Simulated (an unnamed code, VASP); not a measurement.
# Cross-check of ScPbClO2 between VASP and the unnamed code, part 2 of 2

Aim: how closely do two programs agree when they are given the same cell, functional and k mesh? The cell is invented: As first built, before any earlier steps moved the atoms (in the runner's words): it takes the BiPbO2F structure with some of its atoms replaced by other elements, volume scaled by an estimate. It may not be a known or stable phase. The cell is taken from a series of VASP runs on this material, whose earlier steps may have relaxed, scaled or displaced it; both programs get it as it stands. Valence electrons are named where the data sets of a main pair hold unlike numbers.

VASP 6.6.1 and the unnamed code.

So far. Step 2 (VASP: band structure, BLYP with D4): Within 0.02 Å the cell has space group P3m1; at a tight tolerance a small distortion makes it Cm. Spin-orbit coupling is off here; with elements this heavy it splits and shifts levels by tenths of an eV or more.

## (3) the unnamed code: band structure, BLYP with D4

Level of this step: the unnamed code beside VASP: Kohn-Sham DFT, plane waves, BLYP with D4 (unnamed code).

The unnamed code runs on its default PAW (the set named soft_2) files.

The same cell, functional (in two slightly different forms), mesh and smearing now go to the unnamed code, which takes its cutoff from its data sets.

input.yaml

```yaml
crystal:
  lattice:
    - [3.1604049888, -1.8262475071, 0.02372263]
    - [3.1604049888, 1.8262475071, 0.02372263]
    - [-0.060517397, 0.0, 7.5677176766]
  atoms:
    - { symbol: Pb, position: [0.3720433836, 0.3720433836, 0.743582255] }
    - { symbol: Sc, position: [0.7049414063, 0.7049414063, 0.3371561294] }
    - { symbol: Cl, position: [0.0377149051, 0.0377149051, 0.0835233722] }
    - { symbol: O, position: [0.3716090113, 0.3716090113, 0.3732915355] }
    - { symbol: O, position: [0.7054142936, 0.7054142936, 0.6117467079] }
hamiltonian:
  xc: blyp
  pseudopotentials: { kind: paw }
  dispersion: d4
kpoints:
  mp_grid: { grid: [7, 7, 3] }
  band_path:
    path:
      - [0.0, 0.0, 0.0]
      - [-0.16667, -0.16667, 0.0]
      - [-0.33333, -0.33333, 0.0]
      - [-0.5, -0.5, 0.0]
      - [-0.50003, -0.50003, 0.16647]
      - [-0.50004, -0.50004, 0.19977]
      - [-0.50008, -0.50008, 0.36624]
      - [-0.5001, -0.5001, 0.49941]
      - [-0.50006, -0.50006, 0.49965]
      - [-0.50003, -0.50003, 0.49984]
      - [-0.5111, -0.4889, 0.5]
      - [-0.56662, -0.43338, 0.5]
      - [-0.63325, -0.36675, 0.5]
      - [-0.31121, 0.31121, 0.5]
      - [-0.17783, 0.17783, 0.5]
      - [-0.06669, 0.06669, 0.5]
      - [0.0, 0.0, 0.5]
      - [-0.06665, -0.06665, 0.50008]
      - [-0.23329, -0.23329, 0.50027]
      - [-0.43324, -0.43324, 0.50051]
      - [-0.5222, -0.4778, 0.0]
      - [-0.58881, -0.41119, 0.0]
      - [-0.64432, -0.35568, 0.0]
      - [-0.26678, 0.26678, 0.0]
      - [-0.15562, 0.15562, 0.0]
      - [-0.02223, 0.02223, 0.0]
      - [-0.1, 0.0, 0.0]
      - [-0.3, 0.0, 0.0]
      - [-0.46667, 0.0, 0.0]
      - [-0.36667, 0.0, 0.36667]
      - [-0.2, 0.0, 0.2]
      - [0.0, 0.0, 0.0]
    npoints: 1
scf:
  occupations: { method: gaussian, width: 0.05 }
  n_extra_bands: 8
output:
  forces: true
  stress: true
  eigenvalues: true
```

Launch:

```bash
$ dft run input.yaml --threads 2 --pin off --max-ram 4608MiB --backend cpu --events-out ev --progress --plain --runs-dir out
```

Numbers of over 12 decimals in the logs are rounded to 6 here.

What it wrote:

```text
scf.n_extra_bands = 8 over 22 filled bands (N_el = 44.0): the run solves 30 bands
Engine: dft, aarch64-unknown-linux-gnu
Pseudopotentials: kind: paw
Pseudopotential: Pb, paw, valence charge 14, recommended cutoff 420 eV (normal), Pb.paw
Pseudopotential: Sc, paw, valence charge 11, recommended cutoff 420 eV (normal), Sc.paw
Pseudopotential: Cl, paw, valence charge 7, recommended cutoff 420 eV (normal), Cl.paw
Pseudopotential: O, paw, valence charge 6, recommended cutoff 420 eV (normal), O.paw
Functional definition: BLYP
  parameter beta = 0.0042
  parameter a = 0.04918
  parameter b = 0.132
  parameter c = 0.2533
  parameter d = 0.349
  exchange = b88_x(beta = beta)
  correlation = lyp_c(a = a, b = b, c = c, d = d)
Crystal: 5 atoms, lattice volume = 87.362 Å³
Basis set: ecut = 420 eV, 1693 PW (Γ), exchange–correlation on 50×50×108 points (8 copies of the dense FFT grid, shifted against one another)
Bands: 30, of which v1, the nominal top of the filled ones, is band 22 counted from 1 (21 counted from 0)
Symmetry: 2 space group operations
Space group: Cm (ITA 8), of the structure as read, at distance tolerance 4.4e-5 Å
k-points: 44 of 147 (time reversal used)
Non-local potential: Pb, projectors of the file, l = 0: 2, l = 1: 2, l = 2: 2, l = 3: 2
Non-local potential: Sc, projectors of the file, l = 0: 3, l = 1: 2, l = 2: 3, l = 3: 1
Non-local potential: Cl, projectors of the file, l = 0: 2, l = 1: 2, l = 2: 2
Non-local potential: O, projectors of the file, l = 0: 2, l = 1: 2, l = 2: 1
PAW form: soft (Blöchl's): semilocal exchange-correlation on the pseudo side does not see the compensation charge
PAW frozen core: Pb, regenerated for the run's functional, and the local potential with it (the file was generated under x = pbe(κ = 0.804, μ = 0.219515), c = pbe(β = 0.066725))
PAW frozen core: Sc, regenerated for the run's functional, and the local potential with it (the file was generated under x = pbe(κ = 0.804, μ = 0.219515), c = pbe(β = 0.066725))
PAW frozen core: Cl, regenerated for the run's functional, and the local potential with it (the file was generated under x = pbe(κ = 0.804, μ = 0.219515), c = pbe(β = 0.066725))
PAW frozen core: O, regenerated for the run's functional, and the local potential with it (the file was generated under x = pbe(κ = 0.804, μ = 0.219515), c = pbe(β = 0.066725))
PAW one-centre angular grid: Pb, 590 points (default); XC on 64 Gauss nodes
PAW one-centre angular grid: Sc, 590 points (default); XC on 64 Gauss nodes
PAW one-centre angular grid: Cl, 110 points (default); XC on 64 Gauss nodes
PAW one-centre angular grid: O, 110 points (default); XC on 64 Gauss nodes
Initial density: superposition of atomic densities (neutral atoms: chi_scale 0, normalization atom), corrected by the library's trained network
Initial wavefunctions: pseudopotential atomic-orbital guess
Functional: x = b88, c = lyp
SCF iter   1: F=—  HF=-16308.585843 eV  |F-HF|=—  |Δ(HF+E_count)|=         —  Δρ=1.46e-2  dr2=1.56e-1  ethr=1.77e-3  ⟨swp⟩=6.7  Hψ=6410  notcnv=0
preconditioner: auto → Resta (q_TF=auto, 2.434 Å⁻¹)  ε∞=4.2  [insulator: Δε(μ)=3.100 eV  Ē_g=13.378 eV  σ=0.050 eV  W_gap=1.00  n_scr=22 (ndim 8)  ℏωp=23.8 eV  f_vac=0.020  D(μ)=0.00/eV (n_scr^D=0)  ε∞_Penn≈4.2]
SCF iter   2: F=—  HF=-16308.554177 eV  |F-HF|=—  |Δ(HF+E_count)|=   3.17e-2  Δρ=5.98e-3  dr2=3.14e-2  ethr=3.55e-4  ⟨swp⟩=2.1  Hψ=2705  notcnv=0  defer=71
SCF iter   3: F=—  HF=-16308.548468 eV  |F-HF|=—  |Δ(HF+E_count)|=   5.71e-3  Δρ=1.68e-3  dr2=2.27e-3  ethr=7.13e-5  ⟨swp⟩=2.0  Hψ=1901  notcnv=0  defer=71
SCF iter   4: F=—  HF=-16308.548233 eV  |F-HF|=—  |Δ(HF+E_count)|=   2.35e-4  Δρ=4.95e-4  dr2=1.85e-4  ethr=5.15e-6  ⟨swp⟩=2.0  Hψ=1722  notcnv=0  defer=71
SCF iter   5: F=—  HF=-16308.548318 eV  |F-HF|=—  |Δ(HF+E_count)|=   8.57e-5  Δρ=3.19e-4  dr2=8.34e-5  ethr=4.20e-7  ⟨swp⟩=2.2  Hψ=1920  notcnv=0  defer=71
SCF iter   6: F=—  HF=-16308.548233 eV  |F-HF|=—  |Δ(HF+E_count)|=   8.58e-5  Δρ=5.54e-5  dr2=2.84e-6  ethr=1.89e-7  ⟨swp⟩=2.0  Hψ=1631  notcnv=0  defer=71
SCF iter   7: F=—  HF=-16308.548234 eV  |F-HF|=—  |Δ(HF+E_count)|=   1.04e-6  Δρ=1.47e-5  dr2=2.07e-7  ethr=6.45e-9  ⟨swp⟩=2.1  Hψ=1738  notcnv=0  defer=71
SCF iter   8: F=-16308.548234 eV  HF=-16308.548234 eV  |F-HF|=5.26e-9  |Δ(HF+E_count)|=   1.07e-7  Δρ=4.34e-6  dr2=1.77e-8  ethr=2.27e-10  ⟨swp⟩=9.7  Hψ=5869  notcnv=0
SCF 1 converged in 8 iterations: F = -16308.548234 eV  dr2 = 1.77e-8
  greatest PAW one-centre occupation: 0.998 electrons in one spin orbital (limit 2), on the Sc atom at site 1 (counted from 0), in its partial waves of l = 0
NSCF: frozen V_eff on 32 k-points
SCF converged after 8 iterations
Free energy (F): -16308.548234 eV
Harris-Foulkes:  -16308.548234 eV  (|F-HF|=5.26e-9)
Internal energy: -16308.548234 eV  (E = F + TS)
E sigma→0 (E₀):  -16308.548234 eV
Fermi energy:    9.280234 eV
--- Per-component energies (eV) ---
  E_band       = -216.932537
  E_kinetic    = 1064.060154
  E_local      = -3144.123214  (includes V_loc(G=0)·N_el)
  E_nonlocal   = 553.931288
  E_hartree    = 1193.675829
  E_xc         = -576.780963
  E_vxc        = -566.917209  (∫ρ·V_xc dr)
  E_paw        = -12382.913740  (= ΣΔE_a)
  E_vpaw       = -511.238773  (= ΣTr[D̂ρ^β])
  E_aug_tail   = 0.005108  (compensation charges beyond the density's cutoff)
  E_ewald      = -3013.855795
  E_disp       = -2.474084  (pairwise vdW)
  E_core_change = -0.072817  (= ΣΔE_core)
  E_smearing   = -0.000000  (= −TS)
  E_closure    = -0.000000  (closes the sum)
  Σ components = -16308.548234   (vs F -16308.548234, Δ=0.00e0)
--- Forces (eV/Å), atoms counted from 1 ---
  atom   1  Pb    -0.00071608     0.00000000    -0.04095067
  atom   2  Sc     0.00014220     0.00000000     0.09076086
  atom   3  Cl     0.00432018     0.00000000     0.00038971
  atom   4  O     -0.00022729     0.00000000    -0.02358997
  atom   5  O     -0.00354536     0.00000000    -0.02649961
  max |Σ_I F_I| component: 1.10e-4 eV/Å
--- Stress (GPa, compression-positive) ---
       -0.410048       0.000000      -0.002110
        0.000000      -0.398637       0.000000
       -0.002110       0.000000      -0.267697
  P = ⅓ Tr σ = -0.3588 GPa (-3.588 kbar)
--- Band table (eV; the first three rows and the last of 44) ---
  k-point 0: bands = [... 18 lower, 5.9437, 6.6827, 6.6828, 7.2149, 11.5618, 11.9090, 11.9123, 12.5019, ... 4 higher]
  k-point 1: bands = [... 18 lower, 5.9281, 6.6821, 6.6825, 7.8058, 11.1928, 11.9373, 11.9402, 12.2140, ... 4 higher]
  k-point 2: bands = [... 18 lower, 5.9981, 6.5753, 6.8397, 7.3182, 11.7708, 11.9502, 12.0685, 12.7514, ... 4 higher]
  k-point 43: bands = [... 18 lower, 5.7652, 6.2850, 6.7006, 7.5835, 10.8663, 11.4302, 12.1938, 12.5748, ... 4 higher]
```

Wall time 9.5 s (2 threads of Arm Neoverse V1, shared host); peak memory 0.4 GiB; 19 s of CPU time.

The column dr2 measures how far the density is from self-consistency, as an energy; F and HF (Harris–Foulkes) agree once it is small.

## (4) Side by side

Known differences besides the potentials themselves: the cutoff is 420 eV in the unnamed code and 520 eV in VASP; the unnamed code makes its cores anew for this functional, VASP keeps those of its PBE data sets; VASP leaves aspherical gradient terms in its spheres out (LASPH is not set), the unnamed code keeps them; VASP's log shows a relativistic correction to its local exchange, the unnamed code's none. Total energies have different zeros and are not compared.

Compared:

```
                                        quantity  unnamed  VASP  difference
                                  pressure (GPa)   -0.36  -0.02       -0.33
pressure without the unnamed code's Pulay correction (GPa)   -0.70  -0.02       -0.68
                   gap over the path points (eV)   2.685  2.675      +0.009
```

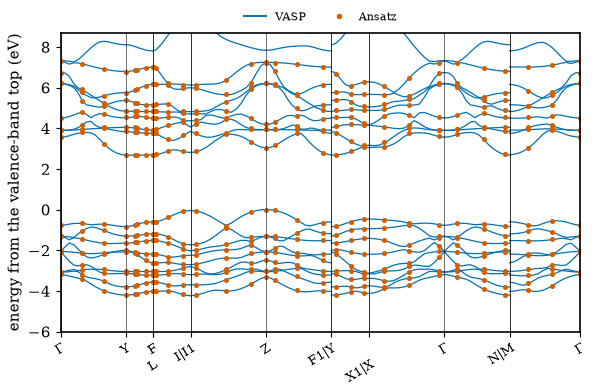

Bands from VASP (lines) and levels from the unnamed code (dots). Dots without a line are higher empty bands that the VASP plot leaves out.

Levels at points of the path, from each program's valence-band top (eV; 4 filled, then empty):

```csv
k (reciprocal lattice),unnamed code,VASP
0.000 0.000 0.000,-2.04 -1.31 -1.31 -0.77 3.57 3.92 3.92,-2.06 -1.32 -1.32 -0.78 3.56 3.89 3.90
-0.167 -0.167 0.000,-2.13 -1.45 -1.04 -0.68 3.81 3.97 4.18,-2.15 -1.46 -1.05 -0.69 3.79 3.94 4.16
-0.333 -0.333 0.000,-2.11 -1.65 -1.03 -0.72 3.24 4.02 4.04,-2.12 -1.66 -1.03 -0.72 3.23 4.00 4.01
-0.500 -0.500 0.000,-2.00 -1.64 -1.29 -0.84 2.69 3.85 4.08,-2.00 -1.65 -1.30 -0.84 2.68 3.83 4.04
-0.500 -0.500 0.166,-2.11 -1.61 -1.28 -0.75 2.69 3.82 4.04,-2.12 -1.61 -1.29 -0.75 2.68 3.80 4.01
-0.500 -0.500 0.200,-2.12 -1.59 -1.27 -0.73 2.69 3.81 4.03,-2.13 -1.60 -1.28 -0.72 2.67 3.79 4.00
-0.500 -0.500 0.366,-2.17 -1.53 -1.21 -0.63 2.69 3.78 3.96,-2.18 -1.54 -1.21 -0.63 2.69 3.75 3.93
-0.500 -0.500 0.499,-2.18 -1.51 -1.18 -0.60 2.70 3.77 3.93,-2.19 -1.52 -1.19 -0.61 2.70 3.75 3.91
-0.500 -0.500 0.500,-2.18 -1.51 -1.18 -0.60 2.70 3.77 3.93,-2.19 -1.52 -1.19 -0.61 2.70 3.75 3.91
-0.500 -0.500 0.500,-2.18 -1.51 -1.18 -0.60 2.70 3.77 3.93,-2.19 -1.52 -1.19 -0.61 2.70 3.75 3.91
```

At this near-relaxed geometry the largest component of a force difference is 95 meV/Å. Among the levels compared at these points, filled levels agree within 17 meV and empty ones within 30 meV. The unnamed code's pressure holds a Pulay correction of 0.34 GPa; VASP's holds none.

## (5) What the set-up changes

Further runs change the set-up of one program: the unnamed code's method, potentials or start, or VASP's data sets, cutoff or form of LDA. The table gives the unnamed code less VASP for each quantity, since a change that brings one quantity closer may part another.

```
                                        run  r.m.s. force difference (meV/Å)  pressure (GPa)  gap over the path points (eV)  pressure without the unnamed code's Pulay correction (GPa)
                                   as above                               28           -0.33                         0.0094                                             -0.68
                       cores kept as stored                               29           -0.34                         0.0084                                             -0.67
   unnamed's larger PAW set (cutoff 920 eV)                               25           -0.26                          0.012
norm-conserving potentials (cutoff 1240 eV)                               17          -0.064                         0.0087
```

Wall times of the further runs, in the table's order: the unnamed code 10 s, the unnamed code 30 s and the unnamed code 62 s, on 2 threads of Arm Neoverse V1, shared host.

## (6) VASP: single point, BLYP with D4

With cell and atoms fixed, the geometry can't cause a difference; cores, projectors, grids and the points listed under the comparison can.

INCAR

```
SYSTEM = ScPbClO2
PREC = Accurate
ENCUT = 520
EDIFF = 1E-06
NELM = 100
ISMEAR = -5
SIGMA = 0.05
LREAL = .FALSE.
ALGO = Normal
GGA = B5
ALDAX = 1
AGGAX = 1
AGGAC = 1
ALDAC = 0
IVDW = 13
VDW_S6 = 1
VDW_S8 = 2.34076671
VDW_A1 = 0.44488865
VDW_A2 = 4.0933009
NBANDS = 37
LORBIT = 11
LWAVE = .FALSE.
LCHARG = .FALSE.
KPAR = 2
NEDOS = 2001
```

POSCAR

```
ScPbClO2
1.0
    3.1604049888     -1.8262475071      0.0237226300
    3.1604049888      1.8262475071      0.0237226300
   -0.0605173970      0.0000000000      7.5677176766
Pb Sc Cl O
1 1 1 2
Direct
    0.3720433836      0.3720433836      0.7435822550
    0.7049414063      0.7049414063      0.3371561294
    0.0377149051      0.0377149051      0.0835233722
    0.3716090113      0.3716090113      0.3732915355
    0.7054142936      0.7054142936      0.6117467079
```

KPOINTS

```
Automatic mesh
0
Gamma
10 10 5
0 0 0
```

The projector-augmented-wave data sets are Pb_d, Sc_sv, Cl and O (PBE family, release 64).

Launch:

```bash
$ mpirun -np 2 vasp_std
```

What it wrote:

```text
[banner, memory and clock lines left out]
running    2 mpi-ranks, on    1 nodes
[...]
[... a notice as in an earlier step ...]

 LDA part: xc-table for (Slater(with rela. corr.)+VWN5), standard interpolation
 POSCAR, INCAR and KPOINTS ok, starting setup
[...]
entering main loop
       N       E                     dE             d eps       ncg     rms          rms(c)
DAV:   1     0.587663872031E+03    0.58766E+03   -0.20276E+04 10434   0.131E+03
DAV:   2     0.395065371691E+02   -0.54816E+03   -0.51521E+03 10480   0.414E+02
DAV:   3    -0.352937590324E+02   -0.74800E+02   -0.71756E+02 13346   0.165E+02
DAV:   4    -0.391904904171E+02   -0.38967E+01   -0.38756E+01 15351   0.412E+01
[...]
DAV:  12    -0.306652257286E+02   -0.98058E-04   -0.18739E-04 13540   0.854E-02    0.245E-02
DAV:  13    -0.306652409399E+02   -0.15211E-04   -0.24566E-05 13722   0.316E-02    0.107E-02
DAV:  14    -0.306652419115E+02   -0.97163E-06   -0.35359E-06 12844   0.143E-02
   1 F= -.33138656E+02 E0= -.33138656E+02  d E =0.000000E+00
```

From OUTCAR (step 6):

```text
  Edisp (eV):   -2.47341

  Total      -0.01681    -0.01094     0.00103     0.00000     0.00000    -0.00078
  in kB      -0.30835    -0.20071     0.01883     0.00000     0.00000    -0.01424
  external pressure =       -0.16 kB  Pullay stress =        0.00 kB

 POSITION                                       TOTAL-FORCE (eV/Angst)
 -----------------------------------------------------------------------------------
      2.30662      0.00000      5.64487        -0.000877      0.000000     -0.000619
      4.43540      0.00000      2.58495         0.001232      0.000000     -0.004651
      0.23333      0.00000      0.63387         0.004336      0.000000      0.002655
      2.32628      0.00000      2.84260        -0.001119      0.000000      0.006734
      4.42177      0.00000      4.66299        -0.003573      0.000000     -0.004119
 -----------------------------------------------------------------------------------
    total drift:                               -0.000171     -0.000000     -0.001486

  FREE ENERGIE OF THE ION-ELECTRON SYSTEM (eV)
  ---------------------------------------------------
  free  energy   TOTEN  =       -33.1386560668 eV

  energy  without entropy=      -33.1386560668  energy(sigma->0) =      -33.13865607

[... 1 part as in an earlier step ...]

[... 2 further parts left out ...]
[key lines of the parts left out:]
E-fermi :   4.2272
```

The gap is read on the k-mesh alone, so it is an upper bound where the band edges lie off the mesh.

## (7) the unnamed code: single point, BLYP with D4

The same cell, functional (in two slightly different forms), mesh and smearing now go to the unnamed code, which takes its cutoff from its data sets.

The cell is taken from a series of VASP runs on this material, whose earlier steps may have relaxed, scaled or displaced it; both programs get it as it stands.

input.yaml, the sections that differ from step 3:

```yaml
kpoints:
  mp_grid: { grid: [10, 10, 5] }
scf:
  occupations: { method: tetrahedron }
output:
  forces: true
  stress: true
# crystal, hamiltonian: as in step 3
```

Launch:

```bash
$ dft run input.yaml --threads 2 --pin off --max-ram 4608MiB --backend cpu --events-out ev --progress --plain --runs-dir out
```

What it wrote:

```text
Warning: output.forces, output.stress, relax.cell or npt_langevin: where a Kohn–Sham band that disperses or a degenerate level is filled in part under the method tetrahedron, the forces or the stress that this run publishes need not agree with its energy (scf.occupations.method in the input reference, under Limitations); prefer a smearing scheme for the forces or the stress
[...]
k-point 0: bands = [... 18 lower, 5.9437, 6.6827, 6.6828, 7.2150, 11.5618, 11.9090, 11.9123, 12.5019, ... 1 higher]
  k-point 1: bands = [... 18 lower, 5.9365, 6.6825, 6.6827, 7.5041, 11.4176, 11.9220, 11.9251, 12.3236, ... 1 higher]
  k-point 2: bands = [... 18 lower, 5.9247, 6.6821, 6.6825, 7.9185, 11.0943, 11.9433, 11.9460, 12.1892, ... 1 higher]
  k-point 140: bands = [... 18 lower, 5.8156, 6.4671, 6.7906, 7.3720, 10.6862, 11.7628, 11.9360, 12.5307, ... 1 higher]
[key lines of the parts left out:]
SCF converged after 8 iterations
Free energy (F): -16308.548264 eV
Fermi energy:    7.918502 eV
P = ⅓ Tr σ = -0.3585 GPa (-3.585 kbar)
```

The job ended after 18 s (2 threads; peak memory 0.52 GiB).

The run ends at a pressure of -0.36 GPa, with forces up to 0.091 eV/Å.

## (8) Side by side

Both answers:

```
                                        quantity  unnamed  VASP  difference
                                  pressure (GPa)   -0.36  -0.02       -0.34
pressure without the unnamed code's Pulay correction (GPa)   -0.70  -0.02       -0.68
                          gap on the k mesh (eV)   2.755  2.746      +0.009
```

At this near-relaxed geometry the largest component of a force difference is 95 meV/Å. A gap on the mesh is an upper bound, since the band edges may lie between its points; neither run holds spin-orbit coupling, which can move the band edges of a compound of Pb. The unnamed code's pressure holds a Pulay correction of 0.34 GPa; VASP's holds none.

## (9) Further runs

Further runs change the set-up of one program: the unnamed code's method, potentials or start, or VASP's data sets, cutoff or form of LDA. The table gives the unnamed code less VASP for each quantity, since a change that brings one quantity closer may part another.

```csv
run,r.m.s. force difference (meV/Å),pressure (GPa),gap on the k mesh (eV),pressure without the unnamed code's Pulay correction (GPa)
as above,28,-0.34,0.0090,-0.68
cores kept as stored,29,-0.35,0.0080,-0.67
The unnamed code's larger PAW set (cutoff 920 eV),25,-0.27,0.012,
```

Wall times of the further runs, in the table's order: the unnamed code 20 s and the unnamed code 69 s, on 2 threads of Arm Neoverse V1, shared host.

## (10) Results

| Item | Value |
| --- | --- |
| r.m.s. force difference (band structure, BLYP with D4) | 28 meV/Å |
| r.m.s. force difference (single point, BLYP with D4) | 28 meV/Å |

**Reading.** The r.m.s. force difference is 28 meV/Å (single point, BLYP with D4), beyond the 12 meV/Å picked in this series as the mark of a large difference. Band structure, BLYP with D4, the unnamed code's larger PAW set (cutoff 920 eV): the difference in gap over the path points goes from 0.0094 to 0.012 eV. Band structure, BLYP with D4, norm-conserving potentials (cutoff 1240 eV): r.m.s. force difference goes from 28 to 17 meV/Å; the difference in pressure goes from -0.33 to -0.064 GPa. Single point, BLYP with D4, the unnamed code's larger PAW set (cutoff 920 eV): the difference in gap on the k mesh goes from 0.0090 to 0.012 eV. 3 further runs of this series are not shown here. How closely two codes agree says nothing of how well the functional describes the real material.

[Lines on the potential files, build, host, timing and source positions are cut from VASP's logs without a mark.]

[Logs are printed without paths, hosts, clocks, repeated set-up lines and the standing remarks that a program may print on its own settings, such as how far it seeks lower states.]

[Hosts, paths, dates, database ids (printed as entryN), source tags and the programs' standing remarks are cut or masked in the printed files.]
